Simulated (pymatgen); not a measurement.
# X-ray and neutron powder patterns of EuMn₂Ge₂

EuMn₂Ge₂ in the tetragonal space group I4/mmm, with a = 3.919 Å and c = 10.153 Å (computed by DFT). The two patterns below are simulations from the same structure, for Mo Kα₁ radiation (0.7093 Å) and neutrons of 1.622 Å (without magnetic scattering). The axis d doesn’t depend on the wavelength, so lines of the same planes stand at the same place.

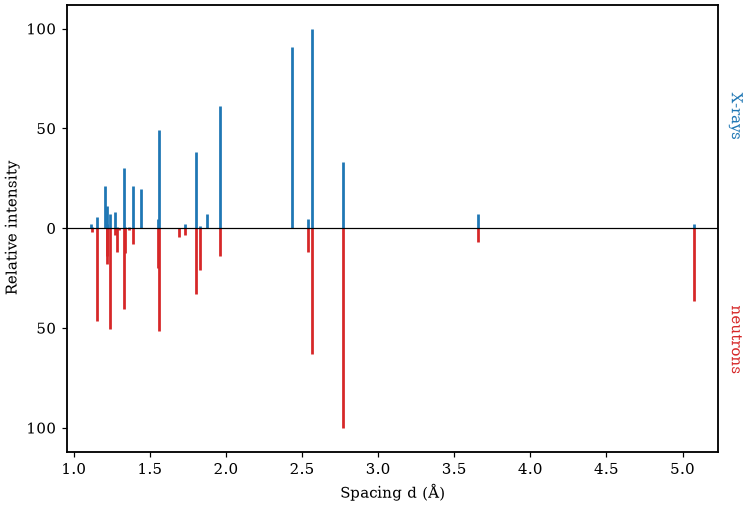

In the range that both cover, (103) (d = 2.562 Å) is the strongest line with X-rays and (110) (d = 2.771 Å) with neutrons. (110) goes from 33 % with X-rays to 100 % with neutrons. (200) goes from 61 % with X-rays to 14 % with neutrons. X-rays scatter from electrons, so Eu with 63 of them outweighs Mn with 25, and the atoms' scattering falls off towards small d. Neutrons scatter from nuclei, without such a fall-off, and with scattering lengths that have nothing to do with the number of electrons: 7.2 fm for Eu, 8.2 fm for Ge and −3.7 fm for Mn. The negative sign of Mn means a phase opposite to that of the other nuclei. Both patterns are scaled to their strongest line in the range shown; lines under about 1 % are missing. The run says nothing on whether this crystal structure is the stable one.

Wall times of the underlying runs (pymatgen, EuMn2Ge2), all on 1 thread of Arm Neoverse V2, shared host:

| run | wall time |
| --- | --- |
| X-ray powder pattern | 1.3 s |
| neutron powder pattern | 1.4 s |
